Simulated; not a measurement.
## Sr (Fm-3m): phonon-mediated transition temperature

Wanted: λ, ω_log and Tc of Sr (Fm-3m). The cell shown first is a relaxed one, from steps not shown here.

Method: DFT PBE, scalar-relativistic, plane waves, PseudoDojo norm-conserving pseudopotentials, in the first sound run; inputs show where later runs differ.

### 1. The cell after earlier relaxation steps

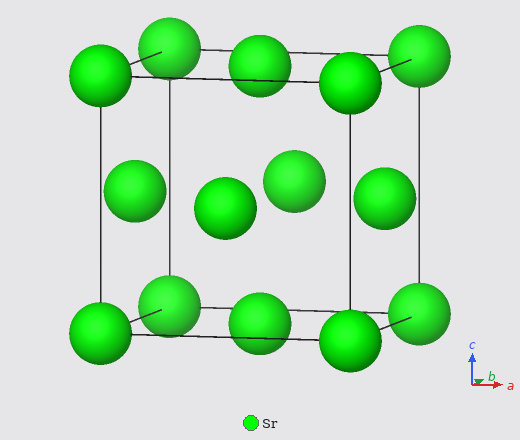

The cell as given, slightly off an axis (strontium green). This picture shows the conventional cell, with its axes. Some periodic images of atoms are drawn too.

As a file:

```cif
data_structure
_symmetry_space_group_name_H-M 'P 1'
_symmetry_Int_Tables_number 1
_cell_length_a 4.2600
_cell_length_b 4.2600
_cell_length_c 4.2600
_cell_angle_alpha 60.000
_cell_angle_beta 60.000
_cell_angle_gamma 60.000
_cell_volume 54.67
loop_
_atom_site_label
_atom_site_type_symbol
_atom_site_fract_x
_atom_site_fract_y
_atom_site_fract_z
_atom_site_occupancy
Sr1 Sr 0.00000 0.00000 0.00000 1
```

### 2. Electron–phonon run: PseudoDojo files

The run that gives the couplings also evaluates McMillan's and Allen and Dynes's formulas and, where asked, the Eliashberg equations, over a range of μ*.

Contents of input.yaml:

```yaml
crystal:
  lattice:
    - [0.0, 3.0123077021, 3.0123077021]
    - [3.0123077021, 0.0, 3.0123077021]
    - [3.0123077021, 3.0123077021, 0.0]
  atoms:
    - { symbol: Sr, position: [0.0, 0.0, 0.0] }
kpoints:
  mp_grid: { grid: [6, 6, 6] }
hamiltonian:
  xc: pbe
  pseudopotentials: { kind: nc, accuracy: standard }
scf:
  occupations: { method: methfessel_paxton, width: 0.2 }
output:
  eigenvalues: true
phonons:
  method: dfpt
  qmesh: [2, 2, 2]
  temperatures: { t_max: 1000, t_step: 50 }
  qpath:
    path:
      - [[0.0, 0.0, 0.0], [0.5, 0.0, 0.5], [0.625, 0.25, 0.625]]
      - [[0.375, 0.375, 0.75], [0.0, 0.0, 0.0], [0.5, 0.5, 0.5], [0.5, 0.25, 0.75], [0.5, 0.0, 0.5]]
    npoints: 10
  electrical_resistivity:
    mesh: [12, 12, 12]
    temperatures: [20.0, 50.0, 80.0, 100.0, 150.0, 200.0, 273.0, 300.0, 400.0, 500.0, 600.0, 800.0]
  superconductivity: { mesh: [12, 12, 12], eliashberg_equations: false }
```

Started as:

```console
$ dft run input.yaml --threads 4 --pin off --max-ram 10240MiB --backend cpu --events-out ev --progress --plain --runs-dir out
```

Numbers of over 12 decimals in the logs are rounded to 6 here.

The program printed:

```text
Engine: dft, x86_64-unknown-linux-gnu
Pseudopotentials: kind: nc
Pseudopotential: Sr, nc, valence charge 10, recommended cutoff 925.187132 eV (normal), Sr.nc.paw (PseudoDojo's, or run here from an input of PseudoDojo's; its table is named by hamiltonian.pseudopotentials.accuracy)
Functional definition: PBE
  parameter kappa = 0.804
  parameter beta = 0.066725
  exchange = pbe_x(kappa = kappa, mu = beta*pi^2/3)
  correlation = pbe_c(beta = beta)
Crystal: 1 atoms, lattice volume = 54.667 Å³
Basis set: ecut = 925.187132 eV, 3479 PW (Γ), exchange–correlation on 90×90×90 points (8 copies of the dense FFT grid, shifted against one another)
Bands: 9, of which v1, the nominal top of the filled ones, is band 5 counted from 1 (4 counted from 0)
Symmetry: 48 space group operations
k-points: 16 of 216
Non-local potential: Sr, projectors of the file, l = 0: 2, l = 1: 2, l = 2: 2
Initial density: superposition of atomic densities (chi_scale 0.1, normalization cell)
Initial wavefunctions: pseudopotential atomic-orbital guess
Functional: x = pbe(κ = 0.804, μ = 0.219515), c = pbe(β = 0.066725)
SCF iter   1: F=—  HF=-931.515681 eV  |F-HF|=—  |Δ(HF+E_count)|=         —  Δρ=4.86e-3  dr2=1.59e-2  ethr=3.10e-3  ⟨swp⟩=6.0  Hψ=1219  notcnv=0
preconditioner: auto → none  [metal: Δε(μ)=0.028 eV  Ē_g=3.496 eV  σ=0.200 eV  W_gap=0.12  n_scr=8 (ndim 8)  ℏωp=7.1 eV  f_vac=0.000  D(μ)=2.34/eV (n_scr^D=14)  sad-step TF]
SCF iter   2: F=—  HF=-931.520262 eV  |F-HF|=—  |Δ(HF+E_count)|=   4.58e-3  S|Δr|=    0.00e0  Δρ=3.32e-3  dr2=8.87e-3  ethr=1.59e-4  ⟨swp⟩=1.1  Hψ=275  notcnv=0
SCF iter   3: F=—  HF=-931.522677 eV  |F-HF|=—  |Δ(HF+E_count)|=   2.42e-3  S|Δr|=    0.00e0  Δρ=8.26e-4  dr2=6.86e-4  ethr=8.87e-5  ⟨swp⟩=1.5  Hψ=166  notcnv=0
SCF iter   4: F=—  HF=-931.522702 eV  |F-HF|=—  |Δ(HF+E_count)|=   2.49e-5  S|Δr|=    0.00e0  Δρ=3.13e-4  dr2=3.45e-5  ethr=6.86e-6  ⟨swp⟩=1.8  Hψ=204  notcnv=0
SCF iter   5: F=—  HF=-931.522688 eV  |F-HF|=—  |Δ(HF+E_count)|=   1.40e-5  S|Δr|=    0.00e0  Δρ=3.86e-5  dr2=4.53e-7  ethr=3.45e-7  ⟨swp⟩=2.1  Hψ=223  notcnv=0
SCF iter   6: F=—  HF=-931.522722 eV  |F-HF|=—  |Δ(HF+E_count)|=   3.39e-5  S|Δr|=    0.00e0  Δρ=4.52e-6  dr2=5.02e-9  ethr=4.53e-9  ⟨swp⟩=2.9  Hψ=239  notcnv=0
SCF iter   7: F=—  HF=-931.522722 eV  |F-HF|=—  |Δ(HF+E_count)|=   4.90e-9  S|Δr|=    0.00e0  Δρ=8.36e-7  dr2=4.07e-10  ethr=5.02e-11  ⟨swp⟩=2.2  Hψ=217  notcnv=0
SCF iter   8: F=-931.522722 eV  HF=-931.522722 eV  |F-HF|=6.82e-13  |Δ(HF+E_count)|=  1.44e-10  S|Δr|=    0.00e0  Δρ=6.43e-8  dr2=1.36e-12  ethr=1.00e-12  ⟨swp⟩=7.1  Hψ=1131  notcnv=0
SCF 1 converged in 8 iterations: F = -931.522722 eV  dr2 = 1.36e-12
NSCF: frozen V_eff on 16 k-points
NSCF: frozen V_eff on 30 k-points
DFPT response loops at q = (0, 0, 0) (fractional): preconditioner auto → Kerker (q_TF=auto, 2.056 Å⁻¹) (partly filled bands, converged f_vac=0.000); β = 1.00, the filter's whole step (`scf.mixing.beta` (0.50) is not read by the response loops under this deck's `scf.mixing.preconditioner`; to damp them name `kerker` or `kerker_dos`, under which they read `scf.mixing.beta`, and type it under 1.00, their step now; both keys bind the ground state too); Broyden in place of MSR1
NSCF: frozen V_eff on 136 k-points
DFPT response loops at q = (0, 0, -0.5) (fractional): mixed as the last ones told, above
NSCF: frozen V_eff on 92 k-points
DFPT response loops at q = (0, -0.5, -0.5) (fractional): mixed as the last ones told, above
SCF iter   1: F=—  HF=-931.515681 eV  |F-HF|=—  |Δ(HF+E_count)|=         —  Δρ=4.86e-3  dr2=1.59e-2  ethr=3.10e-3  ⟨swp⟩=6.0  Hψ=1219  notcnv=0
SCF iter   2: F=—  HF=-931.520262 eV  |F-HF|=—  |Δ(HF+E_count)|=   4.58e-3  S|Δr|=    0.00e0  Δρ=3.32e-3  dr2=8.87e-3  ethr=1.59e-4  ⟨swp⟩=1.1  Hψ=275  notcnv=0
SCF iter   3: F=—  HF=-931.522677 eV  |F-HF|=—  |Δ(HF+E_count)|=   2.42e-3  S|Δr|=    0.00e0  Δρ=8.26e-4  dr2=6.86e-4  ethr=8.87e-5  ⟨swp⟩=1.5  Hψ=166  notcnv=0
SCF iter   4: F=—  HF=-931.522702 eV  |F-HF|=—  |Δ(HF+E_count)|=   2.49e-5  S|Δr|=    0.00e0  Δρ=3.13e-4  dr2=3.45e-5  ethr=6.86e-6  ⟨swp⟩=1.8  Hψ=204  notcnv=0
SCF iter   5: F=—  HF=-931.522688 eV  |F-HF|=—  |Δ(HF+E_count)|=   1.40e-5  S|Δr|=    0.00e0  Δρ=3.86e-5  dr2=4.53e-7  ethr=3.45e-7  ⟨swp⟩=2.1  Hψ=223  notcnv=0
SCF iter   6: F=—  HF=-931.522722 eV  |F-HF|=—  |Δ(HF+E_count)|=   3.39e-5  S|Δr|=    0.00e0  Δρ=4.52e-6  dr2=5.02e-9  ethr=4.53e-9  ⟨swp⟩=2.9  Hψ=239  notcnv=0
SCF iter   7: F=—  HF=-931.522722 eV  |F-HF|=—  |Δ(HF+E_count)|=   4.90e-9  S|Δr|=    0.00e0  Δρ=8.36e-7  dr2=4.07e-10  ethr=5.02e-11  ⟨swp⟩=2.2  Hψ=217  notcnv=0
SCF iter   8: F=-931.522722 eV  HF=-931.522722 eV  |F-HF|=5.68e-13  |Δ(HF+E_count)|=  1.44e-10  S|Δr|=    0.00e0  Δρ=6.42e-8  dr2=1.36e-12  ethr=1.00e-12  ⟨swp⟩=2.7  Hψ=514  notcnv=0
SCF 2 converged in 8 iterations: F = -931.522722 eV  dr2 = 1.36e-12
NSCF: frozen V_eff on 72 k-points
SCF converged after 8 iterations
Stability not checked: this state was not tested for a lower state beside it, because cold or Methfessel-Paxton smearing, or corrected tetrahedra, fill the levels in a way that the test cannot read (fill_not_monotonic; see scf.lower_state_search)
Free energy (F): -931.522722 eV
Harris-Foulkes:  -931.522722 eV  (|F-HF|=6.82e-13)
Internal energy: -931.514755 eV  (E = F + TS)
E sigma→0 (E₀):  -931.520730 eV
Entropy (-TS):   -0.007967 eV (-7.967 meV/atom)
Fermi energy:    5.176204 eV
Step filling:    the computed levels leave a gap of 0.0283 eV = 0.1 smearing widths at the electron count; against every level under it full and every level over it empty, smearing changes F+E_penalty+E_count by -6.955 meV and its σ→0 estimate by -4.963 meV
--- Per-component energies (eV) ---
  E_band       = -135.174606
  E_kinetic    = 247.328802
  E_local      = -730.018038  (includes V_loc(G=0)·N_el)
  E_nonlocal   = 137.310539
  E_hartree    = 188.023919
  E_xc         = -226.237959
  E_vxc        = -165.843773  (∫ρ·V_xc dr)
  E_ewald      = -547.922017
  E_smearing   = -0.007967  (= −TS)
  E_closure    = 0.000000  (closes the sum)
  Σ components = -931.522722   (vs F -931.522722, Δ=0.00e0)
--- Band table (eV; the first three rows and the last of 16) ---
  k-point 0: bands = ["-31.4104", "-13.2949", "-13.2949", "-13.2949", "1.5183", "7.5359", "7.5359", "7.5359", "9.0152"]
  k-point 1: bands = ["-31.4068", "-13.3461", "-13.3018", "-13.3018", "1.9572", "6.9368", "7.6917", "7.6917", "8.8384"]
  k-point 2: bands = ["-31.3997", "-13.4462", "-13.3156", "-13.3156", "3.0894", "5.9501", "7.5525", "7.5525", "9.3593"]
  k-point 15: bands = ["-31.3914", "-13.4547", "-13.3970", "-13.3694", "5.0008", "5.6530", "5.9979", "7.9456", "10.3744"]
[...]
50.00      3.1561e0              no      3.1561e0      3.1561e0      3.1561e0        3.5802e0          3.0523e0
     80.00      5.6619e0              no      5.6619e0      5.6619e0      5.6619e0        6.3662e0          5.5036e0
    100.00      7.0546e0              no      7.0546e0      7.0545e0      7.0546e0        8.0267e0          6.8679e0
    150.00      1.0100e1              no      1.0100e1      1.0100e1      1.0100e1        1.1768e1          9.8567e0
    200.00      1.2808e1              no      1.2808e1      1.2808e1      1.2808e1        1.5155e1          1.2524e1
    273.00      1.6378e1              no      1.6378e1      1.6378e1      1.6378e1        1.9745e1          1.6062e1
    300.00      1.7597e1              no      1.7597e1      1.7597e1      1.7597e1        2.1375e1          1.7275e1
    400.00      2.1791e1              no      2.1791e1      2.1791e1      2.1791e1        2.7226e1          2.1477e1
    500.00      2.5576e1              no      2.5576e1      2.5576e1      2.5576e1        3.2934e1          2.5306e1
    600.00      2.9080e1              no      2.9080e1      2.9080e1      2.9080e1        3.8688e1          2.8879e1
    800.00      3.5504e1              no      3.5504e1      3.5504e1      3.5505e1        5.0481e1          3.5473e1
  mean free path at 20 K (of a tensor a third of its trace): 948 nm by what each carries, 649 by the Fermi surface alone
  mean free path at 50 K (of a tensor a third of its trace): 115 nm by what each carries, 85.9 by the Fermi surface alone
  mean free path at 80 K (of a tensor a third of its trace): 65.1 nm by what each carries, 47.9 by the Fermi surface alone
  mean free path at 100 K (of a tensor a third of its trace): 53.3 nm by what each carries, 38.4 by the Fermi surface alone
  mean free path at 150 K (of a tensor a third of its trace): 38.1 nm by what each carries, 26.8 by the Fermi surface alone
  mean free path at 200 K (of a tensor a third of its trace): 30.3 nm by what each carries, 21.2 by the Fermi surface alone
  Hall coefficient in a weak field at 200 K (a third of the trace): 5.940e-10 m³/C (as a tensor it moves by 1.9 % between the two finest meshes); by each state's relaxation time: 5.305e-10 m³/C; by a constant relaxation time: -1.318e-9 m³/C
  mean free path at 273 K (of a tensor a third of its trace): 23.8 nm by what each carries, 16.5 by the Fermi surface alone
  Hall coefficient in a weak field at 273 K (a third of the trace): 9.683e-10 m³/C (as a tensor it moves by 17.1 % between the two finest meshes); by each state's relaxation time: 9.070e-10 m³/C; by a constant relaxation time: -6.702e-10 m³/C
  mean free path at 300 K (of a tensor a third of its trace): 22.2 nm by what each carries, 15.4 by the Fermi surface alone
  Hall coefficient in a weak field at 300 K (a third of the trace): 1.021e-9 m³/C (as a tensor it moves by 30.7 % between the two finest meshes); by each state's relaxation time: 9.601e-10 m³/C; by a constant relaxation time: -5.231e-10 m³/C
  mean free path at 400 K (of a tensor a third of its trace): 18.1 nm by what each carries, 12.4 by the Fermi surface alone
  Hall coefficient in a weak field at 400 K (a third of the trace): 1.097e-9 m³/C (as a tensor it moves by 21.4 % between the two finest meshes); by each state's relaxation time: 1.042e-9 m³/C; by a constant relaxation time: (none: it, or that of a finer mesh, parts from a neighbouring mesh's by over half of the finer one's)
  mean free path at 500 K (of a tensor a third of its trace): 15.5 nm by what each carries, 10.6 by the Fermi surface alone
  Hall coefficient in a weak field at 500 K (a third of the trace): 1.079e-9 m³/C (as a tensor it moves by 19.5 % between the two finest meshes); by each state's relaxation time: 1.031e-9 m³/C; by a constant relaxation time: (none: it, or that of a finer mesh, parts from a neighbouring mesh's by over half of the finer one's)
  mean free path at 600 K (of a tensor a third of its trace): 13.7 nm by what each carries, 9.32 by the Fermi surface alone
  Hall coefficient in a weak field at 600 K (a third of the trace): 1.035e-9 m³/C (as a tensor it moves by 20.9 % between the two finest meshes); by each state's relaxation time: 9.927e-10 m³/C; by a constant relaxation time: (none: it, or that of a finer mesh, parts from a neighbouring mesh's by over half of the finer one's)
  mean free path at 800 K (of a tensor a third of its trace): 11.1 nm by what each carries, 7.63 by the Fermi surface alone
  Hall coefficient in a weak field at 800 K (a third of the trace): 9.333e-10 m³/C (as a tensor it moves by 17.2 % between the two finest meshes); by each state's relaxation time: 9.025e-10 m³/C; by a constant relaxation time: (none: it, or that of a finer mesh, parts from a neighbouring mesh's by over half of the finer one's)
  the resistivity times a path that all electrons share, by the Fermi surface of the deck's mesh alone (a third of the trace): 2.710e-15 Ω·m²
  not converged in the mesh (λ; λ_tr; the resistivity at 20 K by 116.18 %; the resistivity at 50 K by 133.31 %; the resistivity at 80 K by 107.76 %; the resistivity at 100 K by 86.21 %; the resistivity at 150 K by 48.40 %; the resistivity at 200 K by 29.64 %; the resistivity at 273 K by 17.06 %; the resistivity at 300 K by 14.59 %; the resistivity at 400 K by 10.26 %; the resistivity at 500 K by 8.63 %; the resistivi [...]
  vibrations of 8 cells: unjudged by the run; compare a larger repeat
  the changes of the potential over all sites missed a rigid shift's by 0.00 % (the site terms' by 0.00 %)
  between the force constants' wavevectors the phonons are obtained by Fourier interpolation alone: along a vector of fewer than three repeats the shortest translation of the supercell is 8.520 Å, and under 10.650 Å the phonon self-energy is left out by default: enlarge phonons.supercell (under dfpt, phonons.qmesh)
--- Superconductivity: potentials and phonons of a 2×2×2 supercell ---
  pairing by harmonic phonons, in the closed forms alone; spin fluctuations are left out, and so is spin–orbit coupling
           mesh         λ    ħω_log (meV)  μ* declared at (meV)
       12×12×12    0.1584           7.820                8.888
          6×6×6    0.3614           8.678                9.317
          3×3×3    0.1248           8.551                9.193
  λ by the species' shares of the modes' patterns: Sr 0.1584
  transition temperature on the deck's mesh (K), isotropic and anisotropic, restricted to the Fermi surface (FSR) and over the full bandwidth (FBW), and the last with the density of states resolved in a narrower window:
        μ*   McMillan   Allen–Dynes      iso. FSR      iso. FBW    aniso. FSR    aniso. FBW  narrow window
      0.08      0.000         0.000             -             -             -             -              -
      0.10      0.000         0.000             -             -             -             -              -
      0.12      0.000         0.000             -             -             -             -              -
      0.13      0.000         0.000             -             -             -             -              -
      0.14      0.000         0.000             -             -             -             -              -
      0.16          -             -             -             -             -             -              -
      0.20          -             -             -             -             -             -              -
  not judged without the Eliashberg equations: between neighbouring meshes, the two finest first, λ moves by 128.22 % and 65.47 %
  vibrations of 8 cells: unjudged by the run; compare a larger repeat
  the changes of the potential over all sites missed a rigid shift's by 0.00 % (the site terms' by 0.00 %)
  between the force constants' wavevectors the phonons are obtained by Fourier interpolation alone: along a vector of fewer than three repeats the shortest translation of the supercell is 8.520 Å, and under 10.650 Å the phonon self-energy is left out by default: enlarge phonons.supercell (under dfpt, phonons.qmesh)
```

Run time: 8.8 s. Hardware: 4 threads of AMD EPYC 9R45 (Zen 5), shared host; peak memory 1.1 GiB; 30 s of CPU time.

This step gave:

```
gap by band count                                                              : 0.02829 eV
volume per atom                                                                : 54.67 Å³
metallic on mesh                                                               : no
gap on the k-mesh                                                              : 0.02829 eV
direct gap on mesh                                                             : 0.02829 eV
VBM k                                                                          : 0.1667, 0.3333, -0.3333
CBM k                                                                          : 0.1667, 0.3333, -0.3333
zero point energy                                                              : 0.01265 eV/cell
share of imaginary modes in the plain interpolation between solved wavevectors : 0
highest frequency, solved or plainly interpolated                              : 100.1 cm⁻¹
Debye temperature (second moment)                                              : 131 K
resistivity at 300 K                                                           : 17.6 μΩ cm
coupling constant λ                                                            : 0.1584
density of states at the Fermi level                                           : 1.119 states/eV a spin and cell
log mean phonon energy ħω_log                                                  : 7.82 meV
transport coupling constant λ_tr                                               : 0.1901, 0.1901, 0.1901 (xx, yy, zz)
```

An empty cell: under 1 mK by a formula, or no transition down to the floor of the Eliashberg search. Transition temperatures:

| μ* | McMillan Tc (K) | Allen–Dynes Tc (K) |
| --- | --- | --- |
| 0.08 | - | - |
| 0.1 | - | - |
| 0.12 | - | - |
| 0.13 | - | - |
| 0.14 | - | - |
| 0.16 | - | - |
| 0.2 | - | - |

[end of part 1 of 2]

[Logs are printed without paths, hosts, clocks, repeated set-up lines and the standing remarks that a program may print on its own settings, such as how far it seeks lower states.]

[Hosts, paths, dates, database ids (printed as entryN), source tags and the programs' standing remarks are cut or masked in the printed files.]
